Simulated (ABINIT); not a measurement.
# BeS (F-43m): G0W0 in ABINIT against the screening cutoff in the self-energy

Aim: move the screening cutoff in the self-energy of a G0W0 run on BeS (F-43m) over a wide range.

Main program and level: ABINIT 10.8.3; PBE and many-body steps on it, plane waves.

The database entry behind the starting cell differs from later determinations by our own check (0.1 to 0.3 % short, probably kX units), so it need not match the best structure at ambient conditions.

## Step 1: The starting structure

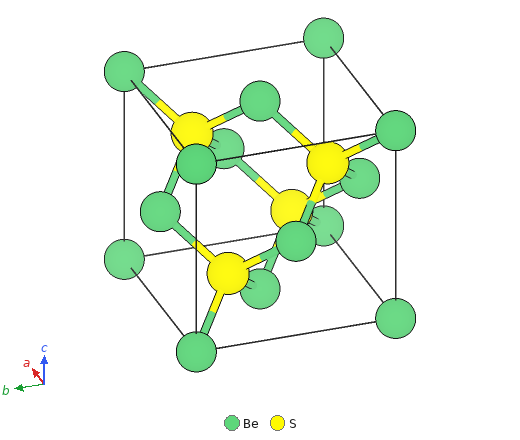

Start, viewed from a free direction; beryllium green, sulfur yellow. This picture shows the conventional cell, with its axes. Bonds to atoms that aren't drawn are left out. Some periodic images of atoms are drawn too.

The cell and positions come from the Crystallography Open Database and are kept as given unless a step says otherwise.

## Step 2: Screening, 4×4×4 mesh, 90 bands, screening to 217.7 eV

This step: ABINIT 10.8.3; RPA screening on PBE, plane waves, norm-conserving pseudopotentials.

The RPA dielectric matrix is built and inverted for each q.

File run.abi:

```
acell 3*1.0 Angstrom
rprim 
  0.000000000000 2.425000000000 2.425000000000
  2.425000000000 -0.000000000000 2.425000000000
  2.425000000000 2.425000000000 -0.000000000000
ntypat 2
znucl 4 16
natom 2
typat 1 2
xred 
  0.000000000000 0.000000000000 0.000000000000
  0.250000000000 0.250000000000 0.250000000000
pp_dirpath "pseudos"
pseudos "Be.upf, S.upf"
ecut 38
ngkpt 4 4 4
nshiftk 1
shiftk 0 0 0
kptopt 1
chksymbreak 0
istwfk *1
occopt 1
irdwfk 1
optdriver 3
nband 90
ecuteps 8
inclvkb 2
awtr 1
symchi 1
indata_prefix "in"
outdata_prefix "out"
tmpdata_prefix "tmp"
```

Started as:

```
> OMP_NUM_THREADS=1 mpirun -n 4 abinit run.abi > log
```

The program printed:

```text
.Version 10.8.3 of ABINIT. v10.8.2 released Aug 2026.

 Symmetries : space group F-4 3 m (#216); Bravais cF (face-center cubic)
[... echo of the input left out ...]
== DATASET  1 ==================================================================
-   mpi_nproc: 4, omp_nthreads: 1 (-1 if OMP is not activated)

--- !DatasetInfo
iteration_state: {dtset: 1, }
dimensions: {natom: 2, nkpt: 8, mband: 90, nsppol: 1, nspinor: 1, nspden: 1, mpw: 2180, }
cutoff_energies: {ecut:  38.0, pawecutdg:  -1.0, }
electrons: {nelect:   1.00000000E+01, charge:   0.00000000E+00, occopt:   1.00000000E+00, tsmear:   1.00000000E-02, }

 SCREENING: Calculation of the susceptibility and dielectric matrices

 Based on a program developped by R.W. Godby, V. Olevano, G. Onida, and L. Reining.
 Incorporated in ABINIT by V. Olevano, G.-M. Rignanese, and M. Torrent.
.Using double precision arithmetic ; gwpc =  8

[... cell and pseudopotentials left out ...]
--------------------------------------------------------------------------------

 ==== K-mesh for the wavefunctions ====
 Number of points in the irreducible wedge :     8
[... list of points left out ...]
 Together with 24 symmetry operations and time-reversal symmetry
 yields    64 points in the full Brillouin Zone.

 ==== Q-mesh for the screening function ====
 Number of points in the irreducible wedge :     8
[... list of points left out ...]
 Together with 24 symmetry operations and time-reversal symmetry
 yields    64 points in the full Brillouin Zone.

 setmesh: FFT mesh size selected  =    25x   25x   25
          total number of points  =        15625

 vcoul_init : cutoff-mode = AUXILIARY_FUNCTION
 q-points for optical limit:   1
     1)      0.000010    0.000020    0.000030

- screening: taking advantage of time-reversal symmetry
- Maximum band index for partially occupied states nbvw = 5
- Remaining bands to be divided among processors   nbcw = 85
- Number of bands treated by each node ~21

 Number of electrons calculated from density =   10.0000; Expected =   10.0000
 average of density, n =  0.051956
 r_s =    1.6625
 omega_plasma =   21.9874 [eV]

 calculating chi0 at frequencies [eV] :
  1    0.000000E+00    0.000000E+00
  2    0.000000E+00    2.198744E+01

--------------------------------------------------------------------------------
  q-point number  1        q = ( 0.000000, 0.000000, 0.000000) [r.l.u.]
--------------------------------------------------------------------------------
[... chi0 elements left out ...]
 For q-point:  0.000010 0.000020 0.000030
  dielectric constant =   5.7484
  dielectric constant without local fields =   6.6467

  Average fulfillment of the sum rule on Im[epsilon] for q-point    1 :     82.04  [%]
[... wings left out ...]
  q-point number  2        q = ( 0.250000, 0.000000, 0.000000) [r.l.u.]
--------------------------------------------------------------------------------
[... chi0 elements left out ...]
  Average fulfillment of the sum rule on Im[epsilon] for q-point    2 :     87.61  [%]

 [... 6 further q-points ...]
```

Elapsed: 7.5 s, on 4 MPI ranks of Arm Neoverse V1, shared host; peak memory 0.51 GiB.

This step gave:

```yaml
eps_infinity_with_local_fields_on_this_mesh_along_the_program_s_q_direction: 5.748
the_same_without_local_fields: 6.647
plasma_frequency: 21.99 eV
plane_waves_in_the_screening_matrix: 181
```

Local fields lower ε∞ by 14 %. On a Γ-centred mesh this coarse the value itself is usually too large, while a short band sum pulls it down.

## Step 3: 0.8 Ha

This step: G0W0 on PBE, plane waves, norm-conserving pseudopotentials.

run.abi, as its differences from that of step 2:

```diff
@@ -23,8 +23,17 @@
 irdwfk 1
-optdriver 3
+optdriver 4
 nband 90
-ecuteps 8
-inclvkb 2
-awtr 1
-symchi 1
+gwcalctyp 0
+ecutsigx 38
+symsigma 1
+nkptgw 2
+kptgw 
+  0.0000000000 0.0000000000 0.0000000000
+  0.5000000000 0.5000000000 0.0000000000
+bdgw 
+  3 8
+  4 7
+ecuteps 0.8
+irdscr 1
+ppmodel 1
 indata_prefix "in"
```

The program printed:

```text
.Version 10.8.3 of ABINIT. v10.8.2 released Aug 2026.

 Symmetries : space group F-4 3 m (#216); Bravais cF (face-center cubic)
[... echo of the input left out ...]
== DATASET  1 ==================================================================
-   mpi_nproc: 4, omp_nthreads: 1 (-1 if OMP is not activated)

--- !DatasetInfo
iteration_state: {dtset: 1, }
dimensions: {natom: 2, nkpt: 8, mband: 90, nsppol: 1, nspinor: 1, nspden: 1, mpw: 2180, }
cutoff_energies: {ecut:  38.0, pawecutdg:  -1.0, }
electrons: {nelect:   1.00000000E+01, charge:   0.00000000E+00, occopt:   1.00000000E+00, tsmear:   1.00000000E-02, }

 SIGMA: Calculation of the GW corrections

 Based on a program developped by R.W. Godby, V. Olevano, G. Onida, and L. Reining.
 Incorporated in ABINIT by V. Olevano, G.-M. Rignanese, and M. Torrent.
.Using double precision arithmetic ; gwpc =  8

[... cell and pseudopotentials left out ...]
--------------------------------------------------------------------------------

 ==== K-mesh for the wavefunctions ====
 Number of points in the irreducible wedge :     8
[... list of points left out ...]
 Together with 24 symmetry operations and time-reversal symmetry
 yields    64 points in the full Brillouin Zone.

 ==== Q-mesh for screening function ====
 Number of points in the irreducible wedge :     8
[... list of points left out ...]
 Together with 24 symmetry operations and time-reversal symmetry
 yields    64 points in the full Brillouin Zone.

 vcoul_init : cutoff-mode = AUXILIARY_FUNCTION
 q-points for optical limit:   1
     1)      0.000010    0.000020    0.000030
 setmesh: FFT mesh size selected  =    36x   36x   36
          total number of points  =        46656

 Number of electrons calculated from density =   10.0000; Expected =   10.0000
 average of density, n =  0.051956
 r_s =    1.6625
 omega_plasma =   21.9874 [eV]

 === KS Band Gaps ===
  >>>> For spin  1
   Minimum direct gap =   5.6639 [eV], located at k-point      :   0.0000  0.0000  0.0000
   Fundamental gap    =   3.1135 [eV], Top of valence bands at :   0.0000  0.0000  0.0000
                                       Bottom of conduction at :   0.5000  0.5000  0.0000
 SIGMA fundamental parameters:
 PLASMON POLE MODEL  1
 number of plane-waves for SigmaX                 2109
 number of plane-waves for SigmaC and W              9
 number of plane-waves for wavefunctions          2109
 number of bands                                    90
 number of independent spin polarizations            1
 number of spinorial components                      1
 number of k-points in IBZ                           8
 number of q-points in IBZ                           8
 number of symmetry operations                      24
 number of k-points in BZ                           64
 number of q-points in BZ                           64
 number of frequencies for dSigma/dE                 9
 frequency step for dSigma/dE [eV]                0.25
 number of omega for Sigma on real axis              0
 max omega for Sigma on real axis  [eV]           0.00
 zcut for avoiding poles [eV]                     0.10

 EPSILON^-1 parameters (SCR file):
 dimension of the eps^-1 matrix on file            181
 dimension of the eps^-1 matrix used                 9
 number of plane-waves for wavefunctions          2109
 number of bands                                    90
 number of q-points in IBZ                           8
 number of frequencies                               2
 number of real frequencies                          1
 number of imag frequencies                          1

 matrix elements of self-energy operator (all in [eV])

 Perturbative Calculation

--- !SelfEnergy_ee
iteration_state: {dtset: 1, }
kpoint     : [   0.000,    0.000,    0.000, ]
spin       : 1
KS_gap     :    5.664
QP_gap     :    7.503
Delta_QP_KS:    1.839
data: !SigmaeeData |
     Band     E0 <VxcDFT>   SigX SigC(E0)      Z dSigC/dE  Sig(E)    E-E0       E
        3   3.822 -13.734 -16.694   2.411   0.831  -0.204 -14.190  -0.456   3.365
        4   3.822 -13.734 -16.694   2.411   0.831  -0.204 -14.190  -0.456   3.365
        5   3.822 -13.734 -16.694   2.411   0.831  -0.204 -14.190  -0.456   3.365
        6   9.486 -11.063  -5.752  -3.652   0.833  -0.200  -9.681   1.383  10.868
        7   9.486 -11.063  -5.752  -3.652   0.833  -0.200  -9.681   1.383  10.868
        8   9.486 -11.063  -5.752  -3.652   0.833  -0.200  -9.681   1.383  10.868

--- !SelfEnergy_ee
iteration_state: {dtset: 1, }
kpoint     : [   0.500,    0.500,    0.000, ]
spin       : 1
KS_gap     :    5.752
QP_gap     :    7.228
Delta_QP_KS:    1.476
data: !SigmaeeData |
     Band     E0 <VxcDFT>   SigX SigC(E0)      Z dSigC/dE  Sig(E)    E-E0       E
        4   1.183 -12.598 -16.427   2.976   0.816  -0.225 -13.294  -0.696   0.487
        5   1.183 -12.598 -16.427   2.976   0.816  -0.225 -13.294  -0.696   0.487
        6   6.935  -9.342  -5.026  -3.386   0.839  -0.192  -8.562   0.780   7.715
        7   8.740 -10.497  -5.690  -3.581   0.836  -0.196  -9.472   1.026   9.766

== END DATASET(S) ==============================================================
================================================================================

 -outvars: echo values of variables after computation  --------
           etotal      0.0000000000E+00
            nband          90
             nkpt           8
          spgroup         216
 [... the other variables as echoed above ...]

 Calculation completed.
```

Run time: 2.5 s. Hardware: 4 MPI ranks; peak memory 0.12 GiB; 9.8 s of CPU time.

Numbers from this step:

| Property | Result |
| --- | --- |
| G0W0 gap on the points computed | 4.35 eV |
| starting gap on the mesh | 3.113 eV |
| k of the valence top | 0, 0, 0 |
| k of the conduction bottom | 0.5, 0.5, 0 |
| Z at the valence top | 0.831 |
| Z at the conduction bottom | 0.839 |
| least direct G0W0 gap on the computed points | 7.228 eV |

## Step 4: 1.6 Ha

run.abi, as its differences from that of step 3:

```diff
@@ -35,3 +35,3 @@
   4 7
-ecuteps 0.8
+ecuteps 1.6
 irdscr 1
```

The program printed:

```text
.Version 10.8.3 of ABINIT. v10.8.2 released Aug 2026.

 Symmetries : space group F-4 3 m (#216); Bravais cF (face-center cubic)
[... echo of the input left out ...]
== DATASET  1 ==================================================================
-   mpi_nproc: 4, omp_nthreads: 1 (-1 if OMP is not activated)

--- !DatasetInfo
iteration_state: {dtset: 1, }
dimensions: {natom: 2, nkpt: 8, mband: 90, nsppol: 1, nspinor: 1, nspden: 1, mpw: 2180, }
cutoff_energies: {ecut:  38.0, pawecutdg:  -1.0, }
electrons: {nelect:   1.00000000E+01, charge:   0.00000000E+00, occopt:   1.00000000E+00, tsmear:   1.00000000E-02, }

 SIGMA: Calculation of the GW corrections

 Based on a program developped by R.W. Godby, V. Olevano, G. Onida, and L. Reining.
 Incorporated in ABINIT by V. Olevano, G.-M. Rignanese, and M. Torrent.
.Using double precision arithmetic ; gwpc =  8

[... cell and pseudopotentials left out ...]
--------------------------------------------------------------------------------

 ==== K-mesh for the wavefunctions ====
 Number of points in the irreducible wedge :     8
[... list of points left out ...]
 Together with 24 symmetry operations and time-reversal symmetry
 yields    64 points in the full Brillouin Zone.

 ==== Q-mesh for screening function ====
 Number of points in the irreducible wedge :     8
[... list of points left out ...]
 Together with 24 symmetry operations and time-reversal symmetry
 yields    64 points in the full Brillouin Zone.

 vcoul_init : cutoff-mode = AUXILIARY_FUNCTION
 q-points for optical limit:   1
     1)      0.000010    0.000020    0.000030
 setmesh: FFT mesh size selected  =    36x   36x   36
          total number of points  =        46656

 Number of electrons calculated from density =   10.0000; Expected =   10.0000
[...]
number of omega for Sigma on real axis              0
 max omega for Sigma on real axis  [eV]           0.00
 zcut for avoiding poles [eV]                     0.10

 EPSILON^-1 parameters (SCR file):
 dimension of the eps^-1 matrix on file            181
 dimension of the eps^-1 matrix used                15
 number of plane-waves for wavefunctions          2109
 number of bands                                    90
 number of q-points in IBZ                           8
 number of frequencies                               2
 number of real frequencies                          1
 number of imag frequencies                          1

 matrix elements of self-energy operator (all in [eV])

 Perturbative Calculation

--- !SelfEnergy_ee
iteration_state: {dtset: 1, }
kpoint     : [   0.000,    0.000,    0.000, ]
spin       : 1
KS_gap     :    5.664
QP_gap     :    7.282
Delta_QP_KS:    1.618
data: !SigmaeeData |
     Band     E0 <VxcDFT>   SigX SigC(E0)      Z dSigC/dE  Sig(E)    E-E0       E
        3   3.822 -13.734 -16.694   2.312   0.813  -0.229 -14.261  -0.528   3.294
        4   3.822 -13.734 -16.694   2.312   0.813  -0.229 -14.261  -0.528   3.294
        5   3.822 -13.734 -16.694   2.312   0.813  -0.229 -14.261  -0.528   3.294
[...]
--- !SelfEnergy_ee
iteration_state: {dtset: 1, }
kpoint     : [   0.500,    0.500,    0.000, ]
spin       : 1
KS_gap     :    5.752
QP_gap     :    7.034
Delta_QP_KS:    1.282
data: !SigmaeeData |
     Band     E0 <VxcDFT>   SigX SigC(E0)      Z dSigC/dE  Sig(E)    E-E0       E
[...]
6   6.935  -9.342  -5.026  -3.701   0.830  -0.205  -8.831   0.510   7.446
        7   8.740 -10.497  -5.690  -3.787   0.825  -0.213  -9.656   0.841   9.581

== END DATASET(S) ==============================================================
================================================================================

 -outvars: echo values of variables after computation  --------
           etotal      0.0000000000E+00
            nband          90
             nkpt           8
          spgroup         216
 [... the other variables as echoed above ...]

 Calculation completed.
```

It took 2.6 s on 4 MPI ranks; peak memory 0.12 GiB; 10 s of CPU time.

Numbers from this step:

```yaml
g0w0_gap_on_the_points_computed: 4.152 eV
starting_gap_on_the_mesh: 3.113 eV
k_of_the_valence_top: 0, 0, 0
k_of_the_conduction_bottom: 0.5, 0.5, 0
z_at_the_valence_top: 0.813
z_at_the_conduction_bottom: 0.83
least_direct_g0w0_gap_on_the_computed_points: 7.034 eV
```

## Step 5: 2.8 Ha

The self-energy is evaluated for the states that the input lists, and the levels follow from it, in one-shot runs by the linearised quasiparticle equation.

run.abi, as its differences from that of step 4:

```diff
@@ -35,3 +35,3 @@
   4 7
-ecuteps 1.6
+ecuteps 2.8
 irdscr 1
```

The program printed:

```text
.Version 10.8.3 of ABINIT. v10.8.2 released Aug 2026.

 Symmetries : space group F-4 3 m (#216); Bravais cF (face-center cubic)
[... echo of the input left out ...]
== DATASET  1 ==================================================================
-   mpi_nproc: 4, omp_nthreads: 1 (-1 if OMP is not activated)

--- !DatasetInfo
iteration_state: {dtset: 1, }
dimensions: {natom: 2, nkpt: 8, mband: 90, nsppol: 1, nspinor: 1, nspden: 1, mpw: 2180, }
cutoff_energies: {ecut:  38.0, pawecutdg:  -1.0, }
[...]
Band     E0 <VxcDFT>   SigX SigC(E0)      Z dSigC/dE  Sig(E)    E-E0       E
[...]
6   6.935  -9.342  -5.026  -3.841   0.826  -0.211  -8.950   0.392   7.327
        7   8.740 -10.497  -5.690  -4.025   0.819  -0.222  -9.857   0.641   9.381

== END DATASET(S) ==============================================================
================================================================================

 -outvars: echo values of variables after computation  --------
           etotal      0.0000000000E+00
            nband          90
             nkpt           8
          spgroup         216
 [... the other variables as echoed above ...]

 Calculation completed.
```

Run time: 2.8 s. Hardware: 4 MPI ranks; peak memory 0.12 GiB; 11 s of CPU time.

Numbers from this step:

| Item | Value |
| --- | --- |
| G0W0 gap on the points computed | 4.34 eV |
| starting gap on the mesh | 3.113 eV |
| k of the valence top | 0, 0, 0 |
| k of the conduction bottom | 0.5, 0.5, 0 |
| least direct G0W0 gap on the computed points | 7.164 eV |

The gap on the mesh goes from 3.11 eV to 4.34 eV, a correction of +1.23 eV.

(Part 1 of 2 ends here.)

[Paths, hosts, dates, memory and timing lines, banners, echoed tables and standing remarks are left out of the program output.]

[Logs are printed without paths, hosts, clocks, repeated set-up lines and the standing remarks that a program may print on its own settings, such as how far it seeks lower states.]

[Runs of the session that timed out or met a known fault of the program may be left out.]

[Hosts, paths, dates, database ids (printed as entryN), source tags and the programs' standing remarks are cut or masked in the printed files.]

[G0W0 gaps are taken among the corrected bands and points alone; a level outside them can change the order at an edge.]

[Where the unnamed code stands beside ABINIT at settings called matched, ABINIT's density can come from a denser mesh and the files from another edition; pairs whose starting gaps differed by over 0.03 eV were left out, so agreement reads better than it is.]
